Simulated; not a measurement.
# Relaxation around Hf on the Ga site in GaP

Hf on the Ga site in GaP, a crystal with space group F4̄3m: neutral, in a supercell of 54 atoms whose total spin moment was set to 1 μB. The atoms were relaxed with r²SCAN.

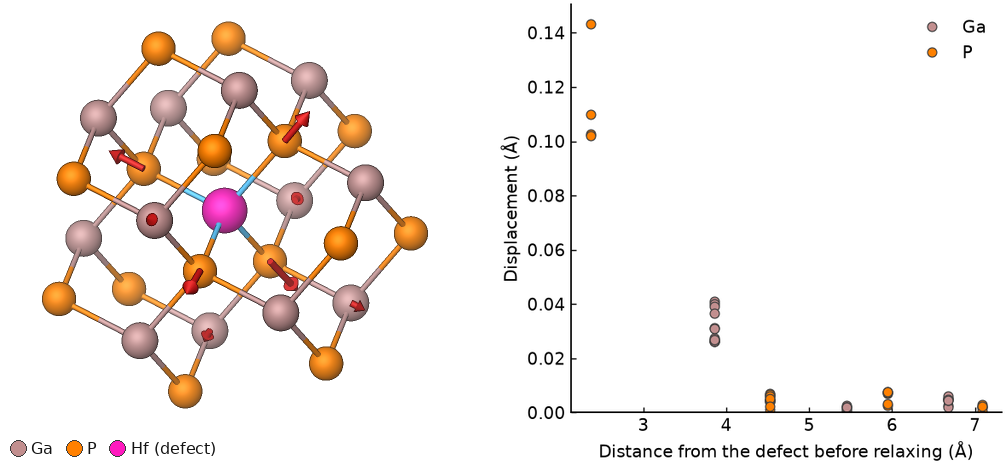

Left: the surroundings of the defect before relaxing, with arrows 10 times as long as the displacements. Right: how far each other atom moves.

The nearest neighbours of the Hf atom are four P. Their distance from it grows from 2.36 to 2.48 Å on average. The largest displacement of another atom is 0.14 Å; beyond 5.8 Å, half the shortest distance between a defect and its periodic image, no atom moves by more than 0.01 Å.

Run time: 20 min on 8 threads of Arm Neoverse V1, shared host (relaxation of atoms, r2SCAN, spin-polarised, HfGa26P27, 54 atoms, k-mesh 2×2×2, cutoff 500 eV).
